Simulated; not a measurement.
# An interface of Si on GaAs

The task, for GaAs: strain Si to the base's plane, then build the interface, and read its line-up and energy.

Method: DFT PBE, scalar-relativistic, plane waves, PAW.

1 further run of the same task is left out (set aside as unsound or not needed).

## (1) Starting point

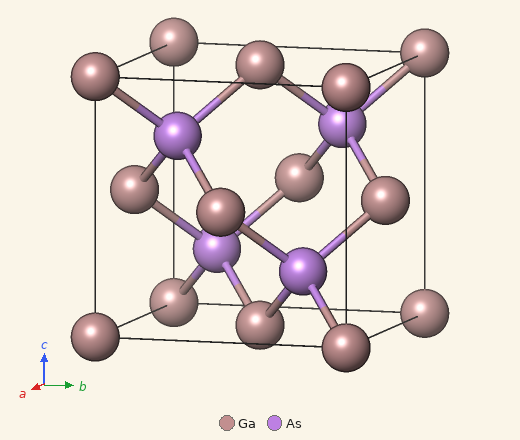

Start, viewed slightly off an axis; gallium pink, arsenic purple. Atoms on the faces are drawn again on the opposite ones. The cell drawn here is the conventional one.

Structure file:

```cif
data_structure
_symmetry_space_group_name_H-M 'P 1'
_symmetry_Int_Tables_number 1
_cell_length_a 4.0626
_cell_length_b 4.0626
_cell_length_c 4.0626
_cell_angle_alpha 60.000
_cell_angle_beta 60.000
_cell_angle_gamma 60.000
_cell_volume 47.41
loop_
_atom_site_label
_atom_site_type_symbol
_atom_site_fract_x
_atom_site_fract_y
_atom_site_fract_z
_atom_site_occupancy
Ga1 Ga 0.00000 0.00000 0.00000 1
As1 As 0.75000 0.75000 0.75000 1
```

This cell was relaxed beforehand with the same method: volume 23.71 Å³/atom, gap on the mesh 0.16 eV.

## (2) The film's bulk: Si

Relaxed beforehand at this level: -635.8098 eV/atom, gap on the mesh 0.62 eV.

```cif
data_structure
_symmetry_space_group_name_H-M 'Fd-3m:1'
_symmetry_Int_Tables_number 227
_cell_length_a 5.4698
_cell_length_b 5.4698
_cell_length_c 5.4698
_cell_angle_alpha 90.000
_cell_angle_beta 90.000
_cell_angle_gamma 90.000
_cell_volume 163.65
loop_
_atom_site_label
_atom_site_type_symbol
_atom_site_symmetry_multiplicity
_atom_site_Wyckoff_symbol
_atom_site_fract_x
_atom_site_fract_y
_atom_site_fract_z
_atom_site_occupancy
Si1 Si 8 a 0.75000 0.25000 0.75000 1
```

## (3) The film's bulk on the base's lattice

The (111) plane of Si is fitted to the (111) plane of GaAs, a strain of +5.0 % along x and +5.0 % along y; the third vector and the atoms relax.

The input, input.yaml:

```yaml
crystal:
  lattice:
    - [4.0626003765, 0.0, 0.0]
    - [-2.0313001882, 3.5183151314, 0.0]
    - [2.0313001882, -1.1727717105, 2.9770575036]
  atoms:
    - { symbol: Si, position: [0.0, 0.0, 0.0] }
    - { symbol: Si, position: [0.75, 0.25, 0.75] }
basis:
  ecutwfc: 420
kpoints:
  mp_grid: { grid: [9, 9, 12] }
hamiltonian:
  xc: pbe
scf:
  occupations: { method: gaussian, width: 0.02 }
output:
  forces: true
  stress: true
  eigenvalues: true
relax:
  adjacent_minimum: "off"
  f_tol: 0.01
  max_steps: 50
  cell: { fix: [a, b, gamma], stress_tol: 0.1 }
```

Run with:

```
> dft run input.yaml --threads 1 --pin off --max-ram 2560MiB --backend cpu --events-out ev --progress --plain --runs-dir out
```

Log:

```text
Warning: crystal.symmetry: narrowed to the stabiliser of the k-point mesh — unitary ops 12 → 4; excluded 8 operations that carry a point of the 9×9×12 mesh (shift [0, 0, 0]) off the mesh (the run samples exactly the mesh kpoints.mp_grid names, as under crystal.symmetry.detect: false, and its converged state has the mesh's symmetry, not the crystal's; ε∞, the Born charges and the force constants of a linear response (`dielectric:` by the response, `phonons.method: dfpt`) are averaged over those of the crystal's operations that the state keeps within a tolerance, where `mesh_tensors`, `unaveraged_element` or `gamma_mean_max_change_ev_ang2` stands beside them; a row that `dielectric.field_direction` solves alone is averaged likewise, with nothing beside; a Γ-centred mesh of equal divisions is mapped onto itself by every operation and keeps the whole group, as does a half-shifted one under kpoints.further_shifts: images)
Warning: RAYON_NUM_THREADS=1 ignored (pool sized by the plan → 1); use --threads N
Engine: dft, x86_64-unknown-linux-gnu
Pseudopotentials: kind: paw
Pseudopotential: Si, paw, valence charge 4, recommended cutoff 420 eV (normal), Si.paw
Functional definition: PBE
  parameter kappa = 0.804
  parameter beta = 0.06672455060314922
  exchange = pbe_x(kappa = kappa, mu = beta*pi^2/3)
  correlation = pbe_c(beta = beta)
Crystal: 2 atoms, lattice volume = 42.553 Å³
Basis set: ecut = 420 eV, 849 PW (Γ), exchange–correlation on 60×60×54 points (8 copies of the dense FFT grid, shifted against one another)
Bands: 8, of which v1, the nominal top of the filled ones, is band 4 counted from 1 (3 counted from 0)
Symmetry: 4 space group operations
k-points: 275 of 972
Non-local potential: Si, projectors of the file, l = 0: 2, l = 1: 2, l = 2: 2
PAW form: soft (Blöchl's): semilocal exchange-correlation on the pseudo side does not see the compensation charge
PAW one-centre angular grid: Si, 110 points (default); XC on 64 Gauss nodes
Initial density: superposition of atomic densities (neutral atoms: chi_scale 0, normalization atom), corrected by the library's trained network
Initial wavefunctions: pseudopotential atomic-orbital guess
Functional: x = pbe(κ = 0.804, μ = 0.2195149727645171), c = pbe(β = 0.06672455060314922)
SCF iter   1: F=—  HF=-1271.402402 eV  |F-HF|=—  |Δ(HF+E_count)|=         —  Δρ=1.02e-3  dr2=2.78e-4  ethr=1.77e-3  ⟨swp⟩=6.3  Hψ=20370  notcnv=0
preconditioner: auto → none  [insulator: Δε(μ)=0.440 eV  Ē_g=9.166 eV  σ=0.020 eV  W_gap=1.00  n_scr=6 (ndim 8)  ℏωp=16.1 eV  f_vac=0.000  D(μ)=0.00/eV (n_scr^D=0)  ε∞_Penn≈4.1]
SCF iter   2: F=—  HF=-1271.402861 eV  |F-HF|=—  |Δ(HF+E_count)|=   4.58e-4  Δρ=4.26e-4  dr2=4.48e-5  ethr=3.48e-6  ⟨swp⟩=2.1  Hψ=6103  notcnv=0
SCF iter   3: F=—  HF=-1271.402931 eV  |F-HF|=—  |Δ(HF+E_count)|=   7.07e-5  Δρ=9.88e-5  dr2=3.33e-6  ethr=5.60e-7  ⟨swp⟩=2.2  Hψ=3240  notcnv=0
SCF iter   4: F=—  HF=-1271.402934 eV  |F-HF|=—  |Δ(HF+E_count)|=   2.30e-6  Δρ=3.18e-5  dr2=3.33e-7  ethr=4.16e-8  ⟨swp⟩=2.4  Hψ=3347  notcnv=0
iter 5 did not close the SCF: its close was put off for the readings that it lacked (scf_convergence_deferred on its scf_iter line)
SCF iter   5: F=-1271.402934 eV  HF=-1271.402934 eV  |F-HF|=3.69e-9  |Δ(HF+E_count)|=   3.92e-7  Δρ=2.09e-6  dr2=1.93e-9  ethr=4.17e-9  ⟨swp⟩=2.1  Hψ=3240  notcnv=0
SCF iter   6: F=-1271.402934 eV  HF=-1271.402934 eV  |F-HF|=1.93e-11  |Δ(HF+E_count)|=   4.75e-9  Δρ=2.60e-7  dr2=4.60e-11  ethr=2.41e-11  ⟨swp⟩=1.8  Hψ=7052  notcnv=0
SCF 1 converged in 6 iterations: F = -1271.402934 eV  dr2 = 4.60e-11
relax step   1: F+E_penalty+E_count = -1271.40293406 eV  Δ(F+E_penalty+E_count) = +0.000e0 eV  max|allowed force component| = 1.379e0 eV/Å  Δτ_max = 0.0000 Å  P = -1.752 GPa  Ω = 42.553 Å³  fix = [a, b, gamma]  reactions: a -9.021, b -9.021 GPa; gamma +5.209 GPa/rad  (6 SCF iters, dr2 threshold 1.00e-7 eV, accepted)
Crystal: 2 atoms, lattice volume = 43.737 Å³
Basis set: ecut = 420 eV, 863 PW (Γ), exchange–correlation on 60×60×54 points (8 copies of the dense FFT grid, shifted against one another)
Initial density: handed on by an earlier stage of this run
Initial wavefunctions: those handed on with the density
iter 1 solved again at ethr=8.55e-5 eV; its pass at ethr=3.10e-3 eV (dr2=6.84e-3 eV) is discarded
SCF iter   1: F=—  HF=-1271.486593 eV  |F-HF|=—  |Δ(HF+E_count)|=         —  Δρ=3.48e-3  dr2=6.82e-3  ethr=8.55e-5  ⟨swp⟩=1.2  Hψ=22749  notcnv=0
preconditioner: auto → none  [insulator: Δε(μ)=0.310 eV  Ē_g=9.031 eV  σ=0.020 eV  W_gap=1.00  n_scr=8 (ndim 8)  ℏωp=15.9 eV  f_vac=0.000  D(μ)=0.00/eV (n_scr^D=0)  ε∞_Penn≈4.1]
SCF iter   2: F=—  HF=-1271.483951 eV  |F-HF|=—  |Δ(HF+E_count)|=   2.64e-3  Δρ=1.13e-3  dr2=5.07e-4  ethr=8.53e-5  ⟨swp⟩=2.9  Hψ=4009  notcnv=0
SCF iter   3: F=—  HF=-1271.483810 eV  |F-HF|=—  |Δ(HF+E_count)|=   1.41e-4  Δρ=2.17e-4  dr2=1.31e-5  ethr=6.34e-6  ⟨swp⟩=2.6  Hψ=3346  notcnv=0
SCF iter   4: F=—  HF=-1271.483813 eV  |F-HF|=—  |Δ(HF+E_count)|=   3.22e-6  Δρ=1.63e-5  dr2=7.39e-8  ethr=2.50e-9  ⟨swp⟩=4.4  Hψ=14332  notcnv=0
SCF iter   5: F=-1271.483813 eV  HF=-1271.483813 eV  |F-HF|=4.82e-10  |Δ(HF+E_count)|=   1.06e-7  Δρ=1.38e-6  dr2=8.36e-10  ethr=9.24e-10  ⟨swp⟩=2.3  Hψ=7690  notcnv=0
SCF 2 converged in 5 iterations: F = -1271.483813 eV  dr2 = 8.36e-10
relax step   2: F+E_penalty+E_count = -1271.48381312 eV  Δ(F+E_penalty+E_count) = -8.088e-2 eV  max|allowed force component| = 4.923e-1 eV/Å  Δτ_max = 0.0112 Å  P = -4.647 GPa  Ω = 43.737 Å³  energy of the carried Pulay correction = -1.392e-4 eV  fix = [a, b, gamma]  reactions: a -8.952, b -8.952 GPa; gamma +5.169 GPa/rad  (5 SCF iters, dr2 threshold 2.00e-7 eV, accepted)
Crystal: 2 atoms, lattice volume = 44.342 Å³
iter 1 solved again at ethr=1.81e-5 eV; its pass at ethr=3.10e-3 eV (dr2=1.44e-3 eV) is discarded
SCF iter   1: F=—  HF=-1271.496778 eV  |F-HF|=—  |Δ(HF+E_count)|=         —  Δρ=1.95e-3  dr2=1.79e-3  ethr=1.81e-5  ⟨swp⟩=2.3  Hψ=22467  notcnv=0
preconditioner: auto → none  [insulator: Δε(μ)=0.217 eV  Ē_g=8.967 eV  σ=0.020 eV  W_gap=1.00  n_scr=8 (ndim 8)  ℏωp=15.8 eV  f_vac=0.000  D(μ)=0.00/eV (n_scr^D=0)  ε∞_Penn≈4.1]
SCF iter   2: F=—  HF=-1271.496193 eV  |F-HF|=—  |Δ(HF+E_count)|=   5.85e-4  Δρ=7.31e-4  dr2=1.83e-4  ethr=1.81e-5  ⟨swp⟩=2.5  Hψ=3349  notcnv=0
SCF iter   3: F=—  HF=-1271.496164 eV  |F-HF|=—  |Δ(HF+E_count)|=   2.91e-5  Δρ=1.36e-4  dr2=5.24e-6  ethr=2.29e-6  ⟨swp⟩=2.0  Hψ=3177  notcnv=0
SCF iter   4: F=-1271.496165 eV  HF=-1271.496165 eV  |F-HF|=2.71e-8  |Δ(HF+E_count)|=   1.12e-6  Δρ=8.73e-6  dr2=2.13e-8  ethr=2.50e-9  ⟨swp⟩=4.1  Hψ=13583  notcnv=0
SCF 3 converged in 4 iterations: F = -1271.496165 eV  dr2 = 2.13e-8
relax step   3: F+E_penalty+E_count = -1271.49616511 eV  Δ(F+E_penalty+E_count) = -1.235e-2 eV  max|allowed force component| = 5.644e-2 eV/Å  Δτ_max = 0.0134 Å  P = -5.918 GPa  Ω = 44.342 Å³  energy of the carried Pulay correction = -2.089e-4 eV  fix = [a, b, gamma]  reactions: a -8.731, b -8.731 GPa; gamma +5.041 GPa/rad  (4 SCF iters, dr2 threshold 2.00e-7 eV, accepted)
Crystal: 2 atoms, lattice volume = 44.327 Å³
iter 1 solved again at ethr=9.51e-8 eV; its pass at ethr=3.10e-3 eV (dr2=7.61e-6 eV) is discarded
SCF iter   1: F=—  HF=-1271.496298 eV  |F-HF|=—  |Δ(HF+E_count)|=         —  Δρ=1.81e-4  dr2=9.94e-6  ethr=9.51e-8  ⟨swp⟩=2.3  Hψ=20951  notcnv=0
preconditioner: auto → none  [insulator: Δε(μ)=0.294 eV  Ē_g=8.973 eV  σ=0.020 eV  W_gap=1.00  n_scr=8 (ndim 8)  ℏωp=15.8 eV  f_vac=0.000  D(μ)=0.00/eV (n_scr^D=0)  ε∞_Penn≈4.1]
SCF iter   2: F=—  HF=-1271.496300 eV  |F-HF|=—  |Δ(HF+E_count)|=   2.08e-6  Δρ=8.34e-5  dr2=1.99e-6  ethr=9.51e-8  ⟨swp⟩=1.0  Hψ=2204  notcnv=0
SCF iter   3: F=-1271.496300 eV  HF=-1271.496300 eV  |F-HF|=3.79e-9  |Δ(HF+E_count)|=   7.48e-8  Δρ=7.13e-6  dr2=1.67e-8  ethr=2.50e-9  ⟨swp⟩=4.3  Hψ=11297  notcnv=0
SCF 4 converged in 3 iterations: F = -1271.496300 eV  dr2 = 1.67e-8
relax step   4: F+E_penalty+E_count = -1271.49629974 eV  Δ(F+E_penalty+E_count) = -1.346e-4 eV  max|allowed force component| = 1.065e-2 eV/Å  Δτ_max = 0.0025 Å  P = -5.860 GPa  Ω = 44.327 Å³  energy of the carried Pulay correction = -2.072e-4 eV  fix = [a, b, gamma]  reactions: a -8.785, b -8.785 GPa; gamma +5.072 GPa/rad  (3 SCF iters, dr2 threshold 2.00e-7 eV, accepted)
Crystal: 2 atoms, lattice volume = 44.309 Å³
iter 1 solved again at ethr=1.19e-8 eV; its pass at ethr=3.10e-3 eV (dr2=9.53e-7 eV) is discarded
SCF iter   1: F=—  HF=-1271.496305 eV  |F-HF|=—  |Δ(HF+E_count)|=         —  Δρ=4.21e-5  dr2=1.07e-6  ethr=1.19e-8  ⟨swp⟩=2.6  Hψ=20750  notcnv=0
preconditioner: auto → none  [insulator: Δε(μ)=0.282 eV  Ē_g=8.974 eV  σ=0.020 eV  W_gap=1.00  n_scr=8 (ndim 8)  ℏωp=15.8 eV  f_vac=0.000  D(μ)=0.00/eV (n_scr^D=0)  ε∞_Penn≈4.1]
SCF iter   2: F=—  HF=-1271.496308 eV  |F-HF|=—  |Δ(HF+E_count)|=   2.90e-6  Δρ=1.72e-5  dr2=1.21e-7  ethr=1.19e-8  ⟨swp⟩=2.1  Hψ=3148  notcnv=0
SCF iter   3: F=-1271.496308 eV  HF=-1271.496308 eV  |F-HF|=1.15e-9  |Δ(HF+E_count)|=   3.75e-9  Δρ=3.66e-6  dr2=3.78e-9  ethr=8.86e-11  ⟨swp⟩=3.2  Hψ=9316  notcnv=0
SCF 5 converged in 3 iterations: F = -1271.496308 eV  dr2 = 3.78e-9
relax step   5: F+E_penalty+E_count = -1271.49630797 eV  Δ(F+E_penalty+E_count) = -8.225e-6 eV  max|allowed force component| = 8.453e-4 eV/Å  Δτ_max = 0.0006 Å  P = -5.841 GPa  Ω = 44.309 Å³  energy of the carried Pulay correction = -2.051e-4 eV  fix = [a, b, gamma]  reactions: a -8.768, b -8.768 GPa; gamma +5.062 GPa/rad  (3 SCF iters, dr2 threshold 7.09e-9 eV, accepted)
Initial wavefunctions: pseudopotential atomic-orbital guess (no wavefunctions were taken with the density)
iter 1 solved again at ethr=9.65e-8 eV; its pass at ethr=3.10e-3 eV (dr2=7.72e-6 eV) is discarded
SCF iter   1: F=—  HF=-1271.496687 eV  |F-HF|=—  |Δ(HF+E_count)|=         —  Δρ=4.27e-5  dr2=7.00e-8  ethr=9.65e-8  ⟨swp⟩=3.0  Hψ=26989  notcnv=0
preconditioner: auto → none  [insulator: Δε(μ)=0.281 eV  Ē_g=8.974 eV  σ=0.020 eV  W_gap=1.00  n_scr=8 (ndim 8)  ℏωp=15.8 eV  f_vac=0.000  D(μ)=0.00/eV (n_scr^D=0)  ε∞_Penn≈4.1]
SCF iter   2: F=—  HF=-1271.496690 eV  |F-HF|=—  |Δ(HF+E_count)|=   3.03e-6  Δρ=2.17e-5  dr2=1.80e-8  ethr=8.75e-10  ⟨swp⟩=2.1  Hψ=3195  notcnv=0
SCF iter   3: F=-1271.496691 eV  HF=-1271.496691 eV  |F-HF|=5.55e-11  |Δ(HF+E_count)|=   4.00e-7  Δρ=4.33e-7  dr2=4.13e-11  ethr=1.00e-12  ⟨swp⟩=4.4  Hψ=10958  notcnv=0
SCF 6 converged in 3 iterations: F = -1271.496691 eV  dr2 = 4.13e-11
relax step   6: F+E_penalty+E_count = -1271.49669075 eV  Δ(F+E_penalty+E_count) = -3.828e-4 eV  max|allowed force component| = 1.245e-3 eV/Å  Δτ_max = 0.0000 Å  P = -5.827 GPa  Ω = 44.309 Å³  fix = [a, b, gamma]  reactions: a -8.763, b -8.763 GPa; gamma +5.059 GPa/rad  stress off target by 4.61e-2 GPa on what of the cell is left free  SCF on the basis re-selected at this cell (its energy is not comparable with the rows above)  (3 SCF iters)
basis re-selected at this cell: Δ(F+E_penalty+E_count) = -3.828e-4 eV, ΔP = +0.014 GPa vs the last step (what re-selecting the basis moved, of the pressure what is left beyond the Pulay correction that the steps carried, after the strain that the cell walked since its last selection, with what the two solves' SCF thresholds leave and, on support functions, any second-order correction that the steps lacked; it is no measure of the basis error at this ecutwfc). This SCF's stress stands 4.61e-2 GPa from its target on what of the cell is left free (relax.cell.stress_tol is 1.00e-1 GPa) and its largest allowed force component is 1.24e-3 eV/Å (relax.f_tol is 1.00e-2 eV/Å): within both
SCF converged after 3 iterations
Free energy (F): -1271.496691 eV
Harris-Foulkes:  -1271.496691 eV  (|F-HF|=5.55e-11)
Internal energy: -1271.496691 eV  (E = F + TS)
E sigma→0 (E₀):  -1271.496691 eV
Fermi energy:    5.622139 eV
--- Per-component energies (eV) ---
  E_band       = 3.511586
  E_kinetic    = 77.677894
  E_local      = -61.068579  (includes V_loc(G=0)·N_el)
  E_nonlocal   = 50.881743
  E_hartree    = 16.187264
  E_xc         = -109.010716
  E_vxc        = -91.686015  (∫ρ·V_xc dr)
  E_paw        = -1025.222798  (= ΣΔE_a)
  E_vpaw       = -4.668003  (= ΣTr[D̂ρ^β])
  E_aug_tail   = 0.000013  (compensation charges beyond the density's cutoff)
  E_ewald      = -220.941513
  E_smearing   = -0.000000  (= −TS)
  E_closure    = 0.000000  (closes the sum)
  Σ components = -1271.496691   (vs F -1271.496691, Δ=0.00e0)
--- Forces (eV/Å), atoms counted from 1 ---
  atom   1  Si     0.00000283    -0.00000163     0.00124458
  atom   2  Si    -0.00000283     0.00000163    -0.00124458
  max |Σ_I F_I| component: 0.00e0 eV/Å
--- Stress (GPa, compression-positive) ---
       -8.763073       0.000131      -0.000015
        0.000131      -8.762922       0.000009
       -0.000015       0.000009       0.046080
  P = ⅓ Tr σ = -5.8266 GPa (-58.266 kbar)
--- Band table (eV; the first three rows and the last of 275) ---
  k-point 0: bands = ["-6.0813", "5.0877", "5.0877", "5.4817", "7.0094", "7.5063", "7.5064", "8.6852"]
  k-point 1: bands = ["-5.9885", "4.7018", "4.9250", "4.9250", "7.0242", "7.7417", "7.7418", "9.1588"]
  k-point 2: bands = ["-5.7126", "3.2880", "4.5884", "4.5885", "6.7226", "8.2174", "8.2175", "10.2563"]
  k-point 274: bands = ["-2.4092", "-2.1176", "2.4300", "2.5558", "5.8621", "6.9506", "13.5041", "13.8290"]
--- Relaxed structure (5 steps of the walk, 5 accepted, 1 SCFs on fresh bases) ---
  F+E_penalty+E_count = -1271.49669075 eV   max|allowed force component| = 1.245e-3 eV/Å   (the final SCF, on the basis selected at the relaxed cell)
  cell:  # Å, volume = 44.3090 Å³
    - [4.062600376360045, 2.7526937208496418e-11, 2.8172021213419497e-5]
    - [-2.0313001881061834, 3.518315131394651, -2.817199014470425e-5]
    - [2.031320832467219, -1.172783629482063, 3.099955702453567]
  atoms:
    - { symbol: Si, position: [0.0025562084644512257, -0.002556208464451224, -0.0076676560223524915] }
    - { symbol: Si, position: [0.7474437915355487, 0.25255620846445126, 0.7576676560223528] }
```

Run time: 20 s. Hardware: 1 thread of Intel Xeon 6975P-C (Granite Rapids), shared host; peak memory 0.44 GiB.

The steps of the relaxation:

```
step  E - E(step 1) (eV/cell)  largest force component (eV/Å)  pressure (GPa)  volume (Å³)
   1                   0.0000                          1.3788           -1.75        42.55
   2                  -0.0809                          0.4923           -4.65        43.74
   3                  -0.0932                          0.0564           -5.92        44.34
   4                  -0.0934                          0.0107           -5.86        44.33
   5                  -0.0934                          0.0008           -5.84        44.31
   6                  -0.0938                          0.0012           -5.83        44.31
```

Step 1 is the start. Step 6 repeats the geometry before it on a plane-wave basis chosen anew for that cell, so its energy need not be comparable with the rows above.

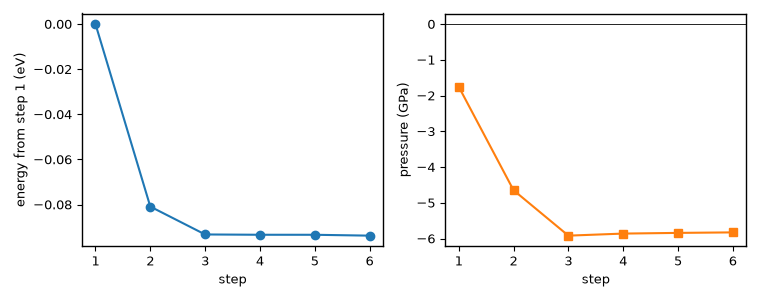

Energy and pressure along the relaxation.

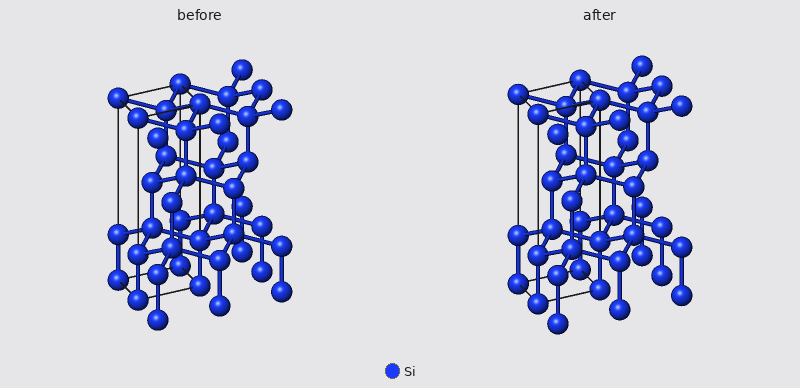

Before and after, at one scale.

Lengths and angles in the start's conventional setting:

|  | before | after | change |
| --- | --- | --- | --- |
| a (Å) | 4.063 | 4.063 | 0.0 % |
| b (Å) | 4.063 | 4.063 | 0.0 % |
| c (Å) | 8.931 | 9.300 | +4.1 % |
| volume (Å³/atom) | 21.28 | 22.15 | +4.1 % |
| shortest distance (Å) | 2.233 | 2.372 | +6.3 % |
| space group (0.01 Å) | R-3m | R-3m | same |

The pressure that remains comes from the held plane.

## (4) Band edges of the strained film

The input, input.yaml:

```yaml
crystal:
  lattice:
    - [4.0626003764, 0.0, 2.8172e-05]
    - [-2.0313001881, 3.5183151314, -2.8172e-05]
    - [2.0313208325, -1.1727836295, 3.0999557025]
  atoms:
    - { symbol: Si, position: [0.0025562085, -0.0025562085, -0.007667656] }
    - { symbol: Si, position: [0.7474437915, 0.2525562085, 0.757667656] }
basis:
  ecutwfc: 420
kpoints:
  mp_grid: { grid: [9, 9, 12] }
  band_path: { path: [VBM, CBM], npoints: 2 }
hamiltonian:
  xc: pbe
scf:
  occupations: { method: gaussian, width: 0.02 }
output:
  forces: true
  stress: true
  eigenvalues: true
```

Run with:

```
> dft run input.yaml --threads 1 --pin off --max-ram 2560MiB --backend cpu --events-out ev --progress --plain --runs-dir out
```

Log, shortened:

```text
[...]
SCF converged after 6 iterations
Free energy (F): -1271.496691 eV
[...]
E sigma→0 (E₀):  -1271.496691 eV
Fermi energy:    5.622140 eV
[...]
--- Forces (eV/Å), atoms counted from 1 ---
  atom   1  Si     0.00000297    -0.00000172     0.00124589
  atom   2  Si    -0.00000297     0.00000172    -0.00124589
[...]
--- Stress (GPa, compression-positive) ---
       -8.763058       0.000123      -0.000010
        0.000123      -8.762915       0.000006
       -0.000010       0.000006       0.046062
  P = ⅓ Tr σ = -5.8266 GPa (-58.266 kbar)
--- Band table (eV; the first three rows and the last of 275) ---
  k-point 0: bands = ["-6.0813", "5.0877", "5.0877", "5.4817", "7.0094", "7.5063", "7.5065", "8.6852"]
[...]
```

It took 5.5 s on 1 thread of Intel Xeon 6975P-C (Granite Rapids), shared host; peak memory 0.4 GiB.

## (5) The interface cell

6 atoms of Si (111) lie on 6 atoms of GaAs (111), repeated as a superlattice. The planes that meet are Ga and Si at one interface, As and Si at the other. The film continues the base's lattice.

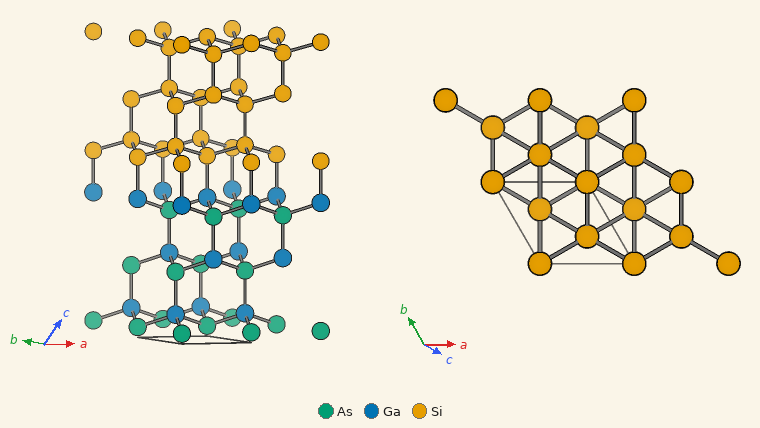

The stack as built, seen from the side (left, normal up) and from above (right); arsenic teal, gallium blue, silicon amber. 2×2 surface cells are drawn, with atoms on the cell's edges repeated; the outline under the slab is one cell, and the vacuum is left out.

(Continued in part 2 of 2.)
